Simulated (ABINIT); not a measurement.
# How slowly RPA converges: Sr2GaSbO6 (Fm-3m)

How does the RPA correlation energy of Sr2GaSbO6 (Fm-3m) approach its basis limit?

Program: ABINIT 10.8.3. Level of theory: LDA and many-body steps on it, plane waves. Results are calculated unless marked as measured.

## 1. Set-up

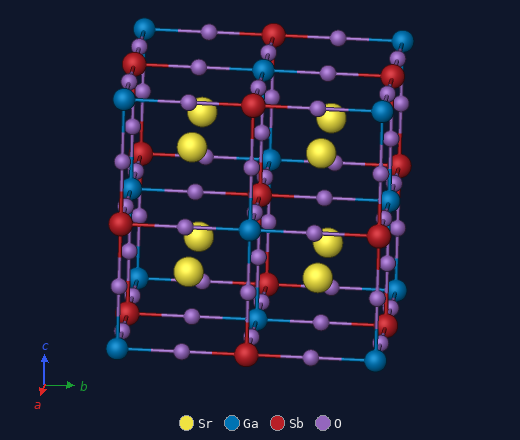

Start, viewed slightly off an axis; strontium yellow, gallium blue, antimony red, oxygen purple. This picture shows the conventional cell, with its axes. Some periodic images of atoms are drawn too.

The cell and positions are those that the Materials Project relaxed with its own functionals (PBE, PBE+U or r2SCAN), kept fixed. Spin-orbit coupling is left out unless a step names it.

## 2. Empty states on the mesh, 2×2×2 mesh, 462 bands

This step: ABINIT 10.8.3; DFT, LDA, plane waves, norm-conserving pseudopotentials.

The sums over transitions need many empty states on a uniform mesh; this step solves for them.

Contents of run.abi:

```
acell 3*1.0 Angstrom
rprim 
  -0.000000000000 3.988719000000 3.988719000000
  3.988719000000 0.000000000000 3.988719000000
  3.988719000000 3.988719000000 0.000000000000
ntypat 4
znucl 38 31 51 8
natom 10
typat 1 1 2 3 4 4 4 4 4 4
xred 
  0.250000000000 0.250000000000 0.250000000000
  0.750000000000 0.750000000000 0.750000000000
  0.000000000000 0.000000000000 0.000000000000
  0.500000000000 0.500000000000 0.500000000000
  0.749888000000 0.250112000000 0.749888000000
  0.250112000000 0.250112000000 0.749888000000
  0.749888000000 0.749888000000 0.250112000000
  0.749888000000 0.250112000000 0.250112000000
  0.250112000000 0.749888000000 0.250112000000
  0.250112000000 0.749888000000 0.749888000000
pp_dirpath "pseudos"
pseudos "Sr.upf, Ga.upf, Sb.upf, O.upf"
ecut 36
ngkpt 2 2 2
nshiftk 1
shiftk 0 0 0
kptopt 1
chksymbreak 0
iscf -2
irdden 1
istwfk *1
nband 462
nbdbuf 42
tolwfr 1e-09
nstep 60
prtvol 0
indata_prefix "in"
outdata_prefix "out"
tmpdata_prefix "tmp"
```

The run is started by

```bash
$ OMP_NUM_THREADS=1 mpirun -n 4 abinit run.abi > log
```

Numbers of over 12 decimals in the logs are rounded to 6 here.

What it wrote:

```text
.Version 10.8.3 of ABINIT. v10.8.2 released Aug 2026.

 Symmetries : space group Fm -3 m (#225); Bravais cF (face-center cubic)
[... echo of the input left out ...]
== DATASET  1 ==================================================================
-   mpi_nproc: 4, omp_nthreads: 1 (-1 if OMP is not activated)
-    --> not optimal distribution: autoparal keyword recommended in input file <--

--- !DatasetInfo
iteration_state: {dtset: 1, }
dimensions: {natom: 10, nkpt: 3, mband: 462, nsppol: 1, nspinor: 1, nspden: 1, mpw: 8904, }
cutoff_energies: {ecut:  36.0, pawecutdg:  -1.0, }
electrons: {nelect:   8.40000000E+01, charge:   0.00000000E+00, occopt:   1.00000000E+00, tsmear:   1.00000000E-02, }

 Real(R)+Recip(G) space primitive vectors, cartesian coordinates (Bohr,Bohr^-1):
 R(1)=  0.0000000  7.5375865  7.5375865  G(1)= -0.0663342  0.0663342  0.0663342
 R(2)=  7.5375865  0.0000000  7.5375865  G(2)=  0.0663342 -0.0663342  0.0663342
 R(3)=  7.5375865  7.5375865  0.0000000  G(3)=  0.0663342  0.0663342 -0.0663342
 Unit cell volume ucvol=  8.5649912E+02 bohr^3
 Angles (23,13,12)=  6.00000000E+01  6.00000000E+01  6.00000000E+01 degrees

 getcut: wavevector=  0.0000  0.0000  0.0000  ngfft=  60  60  60
         ecut(hartree)=     36.000   => boxcut(ratio)=   2.08395

--- Pseudopotential description ------------------------------------------------
- Sr Generated using ONCVPSP code by D. R. Hamann
- 38.00000  10.00000  180309                  znucl, zion, pspdat
12 -1012 2 -1 1812                            pspcod,pspxc,lmax,lloc,mmax
     nproj     2     2     2
  pspatm : epsatm=   12.22067766
         --- l  ekb(1:nproj) -->
             0   10.067142    1.054393
             1    7.520551    1.675795
             2    4.085003    0.971115
 pspatm: atomic psp has been read  and splines computed

- Ga Generated using ONCVPSP code by D. R. Hamann
- 31.00000  13.00000  180309                  znucl, zion, pspdat
12 -1012 2 -1 1858                            pspcod,pspxc,lmax,lloc,mmax
     nproj     2     2     2
  pspatm : epsatm=   24.58383104
         --- l  ekb(1:nproj) -->
[...]
pspatm: atomic psp has been read  and splines computed

- Sb Generated using ONCVPSP code by D. R. Hamann
- 51.00000  15.00000  180309                  znucl, zion, pspdat
12 -1012 2 -1 1416                            pspcod,pspxc,lmax,lloc,mmax
     nproj     2     2     2
  pspatm : epsatm=   26.56042106
         --- l  ekb(1:nproj) -->
[...]
pspatm: atomic psp has been read  and splines computed

- O Generated using ONCVPSP code by D. R. Hamann
-  8.00000   6.00000  201201                  znucl, zion, pspdat
12 -1012 2 -1 926                             pspcod,pspxc,lmax,lloc,mmax
     nproj     2     2     1
  pspatm : epsatm=    6.27558587
         --- l  ekb(1:nproj) -->
[...]
2   -1.033686
[...]
1.70E-04  1.60E-04  9.83E-05  3.64E-04  1.10E-03  1.92E-03
 -9.8256E-01 -9.8077E-01 -8.3569E-01 -8.3569E-01 -8.2816E-01 -8.2816E-01
 -8.2816E-01 -4.6009E-01 -3.9428E-01 -3.9428E-01 -3.9428E-01 -3.7118E-01
[...]
4.5251E+00  4.5479E+00  4.5501E+00  4.5507E+00  4.5565E+00  4.5602E+00
 prteigrs : prtvol=0 or 1, do not print more k-points.

--- !ResultsGS
iteration_state: {dtset: 1, }
comment   : Summary of ground state results
lattice_vectors:
- [ -0.0000000,   7.5375865,   7.5375865, ]
- [  7.5375865,   0.0000000,   7.5375865, ]
- [  7.5375865,   7.5375865,   0.0000000, ]
lattice_lengths: [  10.65976,   10.65976,   10.65976, ]
lattice_angles: [ 60.000,  60.000,  60.000, ] # degrees, (23, 13, 12)
lattice_volume:   8.5649912E+02
convergence: {deltae:  0.000E+00, res2:  0.000E+00, residm:  9.965E-10, diffor:  0.000E+00, }
etotal    :  -3.35049912E+02
entropy   :   0.00000000E+00
fermie    :   2.15196745E-01
cartesian_stress_tensor: null
pressure_GPa: null
xred      :
- [  2.5000E-01,   2.5000E-01,   2.5000E-01, Sr]
- [  7.5000E-01,   7.5000E-01,   7.5000E-01, Sr]
- [  0.0000E+00,   0.0000E+00,   0.0000E+00, Ga]
- [  5.0000E-01,   5.0000E-01,   5.0000E-01, Sb]
- [  7.4989E-01,   2.5011E-01,   7.4989E-01,  O]
- [  2.5011E-01,   2.5011E-01,   7.4989E-01,  O]
- [  7.4989E-01,   7.4989E-01,   2.5011E-01,  O]
- [  7.4989E-01,   2.5011E-01,   2.5011E-01,  O]
- [  2.5011E-01,   7.4989E-01,   2.5011E-01,  O]
- [  2.5011E-01,   7.4989E-01,   7.4989E-01,  O]
cartesian_forces: null
force_length_stats: {min: null, max: null, mean: null, }

 Integrated electronic density in atomic spheres:
 ------------------------------------------------
 Atom  Sphere_radius  Integrated_density
[...]
================================================================================

 ----iterations are completed or convergence reached----

 Mean square residual over all n,k,spin=   46.605E-11; max=  99.651E-11
 reduced coordinates (array xred) for   10 atoms
[...]
0.250112000000      0.749888000000      0.250112000000
       0.250112000000      0.749888000000      0.749888000000

 cartesian coordinates (angstrom) at end:
    1      1.994360     1.994360     1.994360
    2      5.983079     5.983079     5.983079
    3      0.000000     0.000000     0.000000
[...]
9      3.988719     1.995253     3.988719
   10      5.982185     3.988719     3.988719
 length scales=  1.889726125908  1.889726125908  1.889726125908 bohr
              =  1.000000000000  1.000000000000  1.000000000000 angstroms
 prteigrs : about to open file out_EIG
 Eigenvalues (hartree) for nkpt=   3  k points:
 kpt#   1, nband=462, wtk=  0.12500, kpt=  0.0000  0.0000  0.0000 (reduced coord)
[...]
4.46388    4.46389    4.46390    4.47224    4.47224    4.47226    4.47274    4.47275
   4.47278    4.48436    4.48438    4.48441    4.49044    4.49052    4.52491    4.52497
   4.52508    4.54789    4.55012    4.55069    4.55653    4.56019
 prteigrs : prtvol=0 or 1, do not print more k-points.

== END DATASET(S) ==============================================================
================================================================================

 -outvars: echo values of variables after computation  --------
            nband         462
             nkpt           3
          spgroup         225
 [... the other variables as echoed above ...]

 Calculation completed.
```

Elapsed: 4.5 min, on 4 MPI ranks of Arm Neoverse V2, shared host; peak memory 0.6 GiB; 18 min of CPU time.

Numbers from this step:

```yaml
gap: 0.5546 eV
k_of_the_valence_top: 0, 0, 0
k_of_the_conduction_bottom: 0, 0, 0
least_direct_gap: 0.5546 eV
k_points_computed: 3
lowest_point_of_the_top_converged_band_above_the_valence_top: 109.5852 eV
```

On this mesh the gap is 0.555 eV.

The density comes from a self-consistent run that is not shown.

## 3. RPA energy: 2×2×2 mesh, 104 bands, screening to 43.5 eV

The RPA dielectric matrix is built and inverted for each q.

This step: RPA screening on LDA, plane waves, norm-conserving pseudopotentials.

run.abi: that of step 2 with these lines changed.

```diff
@@ -28,10 +28,15 @@
 chksymbreak 0
-iscf -2
-irdden 1
 istwfk *1
-nband 462
-nbdbuf 42
-tolwfr 1e-09
-nstep 60
-prtvol 0
+occopt 1
+irdwfk 1
+optdriver 3
+nband 104
+ecuteps 1.6
+inclvkb 2
+awtr 1
+symchi 1
+gwcalctyp 1
+nfreqre 0
+nfreqim 8
+gwrpacorr 1
 indata_prefix "in"
```

What it wrote:

```text
.Version 10.8.3 of ABINIT. v10.8.2 released Aug 2026.

 Symmetries : space group Fm -3 m (#225); Bravais cF (face-center cubic)
[... echo of the input left out ...]
== DATASET  1 ==================================================================
-   mpi_nproc: 4, omp_nthreads: 1 (-1 if OMP is not activated)

--- !DatasetInfo
iteration_state: {dtset: 1, }
dimensions: {natom: 10, nkpt: 3, mband: 104, nsppol: 1, nspinor: 1, nspden: 1, mpw: 8904, }
cutoff_energies: {ecut:  36.0, pawecutdg:  -1.0, }
electrons: {nelect:   8.40000000E+01, charge:   0.00000000E+00, occopt:   1.00000000E+00, tsmear:   1.00000000E-02, }

 SCREENING: Calculation of the susceptibility and dielectric matrices

 Based on a program developped by R.W. Godby, V. Olevano, G. Onida, and L. Reining.
 Incorporated in ABINIT by V. Olevano, G.-M. Rignanese, and M. Torrent.
.Using double precision arithmetic ; gwpc =  8

[... cell and pseudopotentials left out ...]
--------------------------------------------------------------------------------

 ==== K-mesh for the wavefunctions ====
 Number of points in the irreducible wedge :     3
[... list of points left out ...]
 Together with 48 symmetry operations and time-reversal symmetry
 yields     8 points in the full Brillouin Zone.

 ==== Q-mesh for the screening function ====
 Number of points in the irreducible wedge :     3
[... list of points left out ...]
 Together with 48 symmetry operations and time-reversal symmetry
 yields     8 points in the full Brillouin Zone.

 setmesh: FFT mesh size selected  =    36x   36x   36
          total number of points  =        46656

 vcoul_init : cutoff-mode = AUXILIARY_FUNCTION
 q-points for optical limit:   1
     1)      0.000010    0.000020    0.000030

- screening: taking advantage of time-reversal symmetry
- Maximum band index for partially occupied states nbvw = 42
- Remaining bands to be divided among processors   nbcw = 62
- Number of bands treated by each node ~15

 Number of electrons calculated from density =   84.0000; Expected =   84.0000
 average of density, n =  0.098074
 r_s =    1.3452
 omega_plasma =   30.2087 [eV]

 calculating chi0 at frequencies [eV] :
  1    0.000000E+00    0.000000E+00
  2    0.000000E+00    1.343289E+03
  3    0.000000E+00    2.404413E+02
[...]
8    0.000000E+00    3.079585E+00
  9    0.000000E+00    5.512287E-01

--------------------------------------------------------------------------------
  q-point number  1        q = ( 0.000000, 0.000000, 0.000000) [r.l.u.]
--------------------------------------------------------------------------------
[... chi0 elements left out ...]
  [... further frequencies ...]

 For q-point:  0.000010 0.000020 0.000030
  dielectric constant =   9.8454
  dielectric constant without local fields =   9.9965

  Average fulfillment of the sum rule on Im[epsilon] for q-point    1 :     38.84  [%]
[... wings left out ...]
  q-point number  2        q = ( 0.500000, 0.000000, 0.000000) [r.l.u.]
--------------------------------------------------------------------------------
[... chi0 elements left out ...]
  [... further frequencies ...]

  Average fulfillment of the sum rule on Im[epsilon] for q-point    2 :     45.57  [%]

 [... 1 further q-points ...]
```

Wall time 25 s (4 MPI ranks); peak memory 1.4 GiB.

This step gave:

```yaml
eps_infinity_with_local_fields_on_this_mesh_along_the_program_s_q_direction: 9.845
the_same_without_local_fields: 9.996
plasma_frequency: 30.21 eV
plane_waves_in_the_screening_matrix: 65
rpa_correlation_energy: -25.53 eV
```

Local fields lower ε∞ by 2 %. On a Γ-centred mesh this coarse the value itself is usually too large, while a short band sum pulls it down.

## 4. RPA energy: 2×2×2 mesh, 175 bands, screening to 70.7 eV

run.abi: that of step 3 with these lines changed.

```diff
@@ -32,4 +32,4 @@
 optdriver 3
-nband 104
-ecuteps 1.6
+nband 175
+ecuteps 2.6
 inclvkb 2
```

What it wrote:

```text
.Version 10.8.3 of ABINIT. v10.8.2 released Aug 2026.

 Symmetries : space group Fm -3 m (#225); Bravais cF (face-center cubic)
[... echo of the input left out ...]
== DATASET  1 ==================================================================
-   mpi_nproc: 4, omp_nthreads: 1 (-1 if OMP is not activated)

--- !DatasetInfo
iteration_state: {dtset: 1, }
dimensions: {natom: 10, nkpt: 3, mband: 175, nsppol: 1, nspinor: 1, nspden: 1, mpw: 8904, }
cutoff_energies: {ecut:  36.0, pawecutdg:  -1.0, }
electrons: {nelect:   8.40000000E+01, charge:   0.00000000E+00, occopt:   1.00000000E+00, tsmear:   1.00000000E-02, }

 SCREENING: Calculation of the susceptibility and dielectric matrices

 Based on a program developped by R.W. Godby, V. Olevano, G. Onida, and L. Reining.
 Incorporated in ABINIT by V. Olevano, G.-M. Rignanese, and M. Torrent.
.Using double precision arithmetic ; gwpc =  8

[... cell and pseudopotentials left out ...]
--------------------------------------------------------------------------------

 ==== K-mesh for the wavefunctions ====
 Number of points in the irreducible wedge :     3
[...]
- Number of bands treated by each node ~33

 Number of electrons calculated from density =   84.0000; Expected =   84.0000
 average of density, n =  0.098074
 r_s =    1.3452
 omega_plasma =   30.2087 [eV]

 calculating chi0 at frequencies [eV] :
  1    0.000000E+00    0.000000E+00
  2    0.000000E+00    1.343289E+03
  3    0.000000E+00    2.404413E+02
[...]
8    0.000000E+00    3.079585E+00
  9    0.000000E+00    5.512287E-01

--------------------------------------------------------------------------------
  q-point number  1        q = ( 0.000000, 0.000000, 0.000000) [r.l.u.]
--------------------------------------------------------------------------------
[... chi0 elements left out ...]
  [... further frequencies ...]

 For q-point:  0.000010 0.000020 0.000030
  dielectric constant =   9.7933
  dielectric constant without local fields =  10.0638

  Average fulfillment of the sum rule on Im[epsilon] for q-point    1 :     57.36  [%]
[... wings left out ...]
  q-point number  2        q = ( 0.500000, 0.000000, 0.000000) [r.l.u.]
--------------------------------------------------------------------------------
[... chi0 elements left out ...]
  [... further frequencies ...]

  Average fulfillment of the sum rule on Im[epsilon] for q-point    2 :     63.24  [%]

 [... 1 further q-points ...]
```

Run time: 54 s. Hardware: 4 MPI ranks; peak memory 1.8 GiB; 3.6 min of CPU time.

This step gave:

```
ε∞ with local fields, on this mesh, along the program's q direction : 9.793
the same without local fields                                       : 10.06
plasma frequency                                                    : 30.21 eV
plane waves in the screening matrix                                 : 169
RPA correlation energy                                              : -50.2311 eV
```

(Part 1 of 2 ends here.)

[Paths, hosts, dates, memory and timing lines, banners, echoed tables and standing remarks are left out of the program output.]

[Logs are printed without paths, hosts, clocks, repeated set-up lines and the standing remarks that a program may print on its own settings, such as how far it seeks lower states.]

[Runs of the session that timed out or met a known fault of the program may be left out.]

[Hosts, paths, dates, database ids (printed as entryN), source tags and the programs' standing remarks are cut or masked in the printed files.]

[G0W0 gaps are taken among the corrected bands and points alone; a level outside them can change the order at an edge.]

[Where the unnamed code stands beside ABINIT at settings called matched, ABINIT's density can come from a denser mesh and the files from another edition; pairs whose starting gaps differed by over 0.03 eV were left out, so agreement reads better than it is.]
